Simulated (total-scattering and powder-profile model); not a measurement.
# Distances between atoms in TiO₂: the function G(r)

Rutile (TiO₂), tetragonal, space group P4₂/mnm (No. 136), a = 4.592 Å and c = 2.957 Å. The reduced pair distribution function G(r) below was computed from this structure for X-rays, with data up to Q = 27 Å⁻¹.

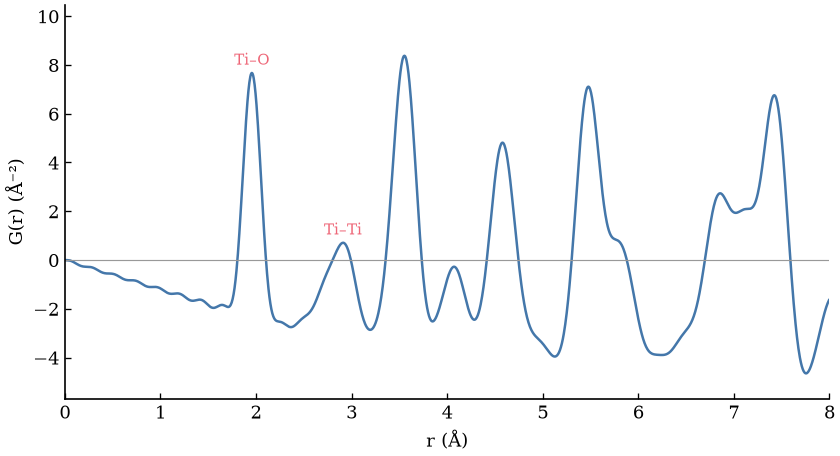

Ti–O pairs make the first peak, at 1.96 Å. In the structure Ti has six O neighbours at 1.95 to 1.98 Å. Next come O–O pairs at 2.53 Å. Below the first distance there are no pairs, so G(r) falls along −4πρ₀r, here with ρ₀ = 0.096 atoms/Å³; the ripples on that line and between the peaks come from the cut at Q = 27 Å⁻¹. With X-rays a pair counts by the product of its electrons: Ti–Ti weighs 7.6 times as much as O–O.

```
 pair  distance (Å)  neighbours per first atom
 Ti–O  1.95 to 1.98                          6
  O–O          2.53                          1
  O–O          2.78                          8
  O–O          2.96                          2
Ti–Ti          2.96                          2
  O–O          3.32                          2
 Ti–O  3.49 to 3.56                          8
```
